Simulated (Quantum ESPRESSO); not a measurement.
# Energy cuts through the bands of monolayer CaHI

A single sheet of CaHI, cut from the crystal (space group P4/nmm), with relaxed atoms (a = 3.918 Å in the plane). On the left, the states along lines of the zone; on the right, cuts at fixed wave vector, each scaled to its own maximum. Taken from a PBEsol calculation by Quantum ESPRESSO (a plane-wave cutoff of 544 eV and 8 × 8 × 1 k-points). Zero is the highest filled state on the path.

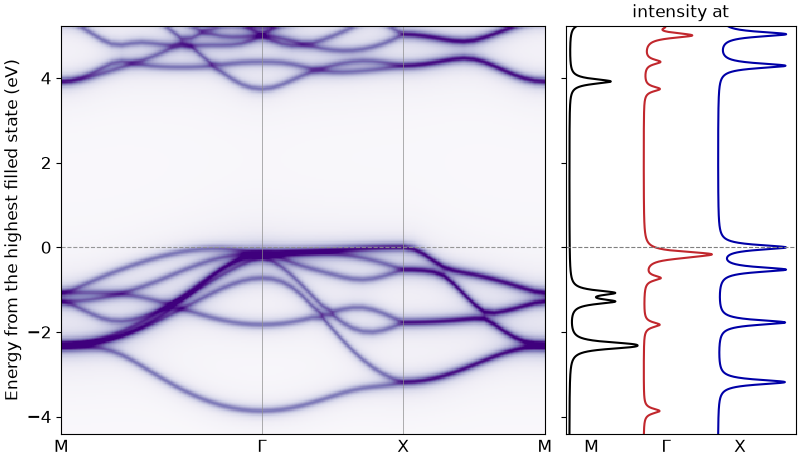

The highest filled state on the path lies at X, the lowest empty one at Γ: an indirect gap of 3.74 eV, with 3.89 eV for the smallest vertical step, at Γ. The curve at M has its uppermost filled peaks at −1.08, −1.28 and −2.32 eV.

For this picture levels are drawn 140 meV wide (full width at half height), and joined by number between the computed points, so a crossing can look like a narrow gap; dark means much weight. Intensities here are pure spectral weight; light polarisation and matrix elements would change them. Photoemission itself sees only the part below zero. Whether CaHI takes this crystal structure at room conditions isn't tested here. Gaps from this functional are too small as a rule. The run has no spin–orbit coupling, which matters for I.

Wall times in the study that this comes from, which may hold more runs than are used here (Quantum ESPRESSO's pw.x, PBEsol, CaHI, 6 atoms, cutoff 544.2 eV), all on 4 MPI ranks of Arm Neoverse V1, shared host:

| run | k-mesh | wall time |
| --- | --- | --- |
| SCF | 8×8×1 | 38 s |
| bands at fixed density | – | 69 s |

Each time is that of one step. Some steps read the files of earlier runs, which need not all be listed here.

[This study's Quantum ESPRESSO runs used version 7.5.]
